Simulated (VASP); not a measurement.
# Vibrational modes of WS₂

Tungstenite (WS₂, space group R3m, No. 160), a = 3.144 Å and c = 19.065 Å. Drawn are three of the zone-centre modes. The arrows give direction and relative size of each atom's displacement. Modes computed with PBEsol in VASP, at the computed lattice constants.

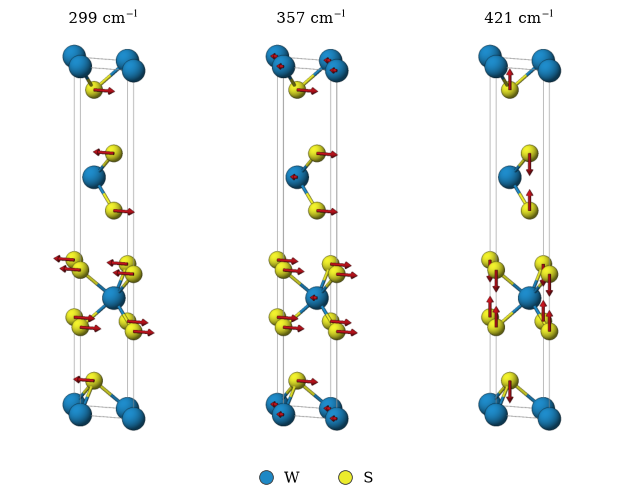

- The mode at 299 cm⁻¹ is twofold, so the motion can also point elsewhere; in it the W atom stays at rest and the S atoms move. It absorbs no infrared light.
- The mode at 357 cm⁻¹ is twofold, so the motion can also point elsewhere; in it S has 74 % of the kinetic energy. It absorbs infrared light.
- The mode at 421 cm⁻¹: only S atoms move. It absorbs no infrared light.
- For polar vibrations these are the transverse frequencies; the longitudinal partner, which the crystal's own electric field lifts, lies higher.

Run time: 26 min on 4 MPI ranks of Intel Xeon 6975P-C (Granite Rapids), shared host (VASP, DFPT phonons and dielectric response, PBEsol, WS2, 3 atoms, k-mesh 12×12×12, cutoff 450 eV).
